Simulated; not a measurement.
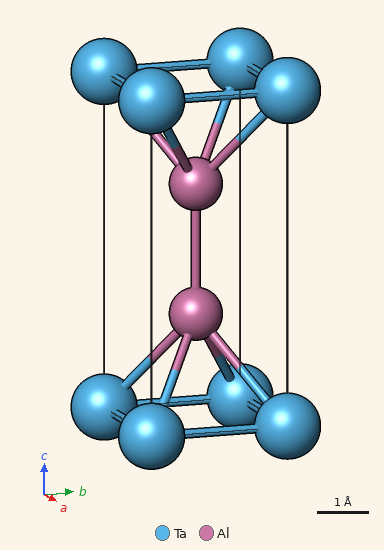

A ball-and-stick rendering, viewed slightly off an axis. The conventional unit cell is drawn as a box. Cell: a = 2.83 Å, b = 2.83 Å, c = 6.75 Å, α = 90.00°, β = 90.00°, γ = 90.00°.

Its origin is a structure type filled with these elements by a generator (whether the compound takes this form wasn't checked). Earlier steps of the study may have refined or changed the cell and positions. It was run through an electronic-structure code as a DFT input.

Question: What structure is drawn here?

Answer: The stoichiometry is TaAl2. It belongs to space group P4/mmm (No. 123) and has a primitive tetragonal lattice. Content of the cell: 1 Ta, 2 Al (Z = 1). Ta bonds to eight Al and four Ta in a cuboctahedral arrangement (about 2.9 Å to Al, 2.8 Å to Ta). Al is linked to five Al and four Ta (about 2.6 to 2.8 Å to Al, 2.9 Å to Ta). The bonds build a three-dimensional framework.

Calculation details: unnamed code, DFT PBE, scalar-relativistic, plane waves, PAW; plane waves up to 420 eV, a 16×16×8 mesh of k-points, Gaussian smearing of 0.1 eV, no spin polarisation.

Question: Does it come out as a metal, or with a gap?

Answer: A metal: bands cross the Fermi level.

Question: How charged are the atoms, by the Bader scheme?

Answer: Ta -0.25 e; Al +0.13 e.

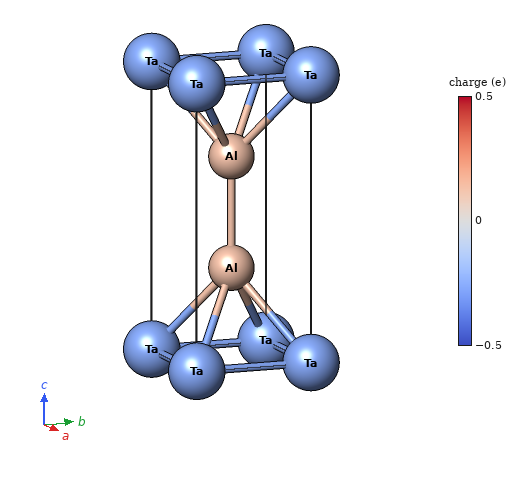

The atoms coloured by those charges. The run's cell of 3 atoms is drawn.

Question: Are forces and stress small enough to call this relaxed?

Answer: Yes. The largest force is 0.01 eV/Å. The pressure is 0.0 GPa, close to zero.

Timing: the PBE single point behind this (3 atoms in its input) took 61 s of wall time on one thread of Intel Xeon Platinum 8375C (Ice Lake), with a peak memory of 0.52 GiB. The command was `dft run input.yaml --threads 1 --pin off --max-ram 2560MiB --backend cpu --events-out ev --progress --plain --runs-dir out`. The host was shared, and the program was a development build.
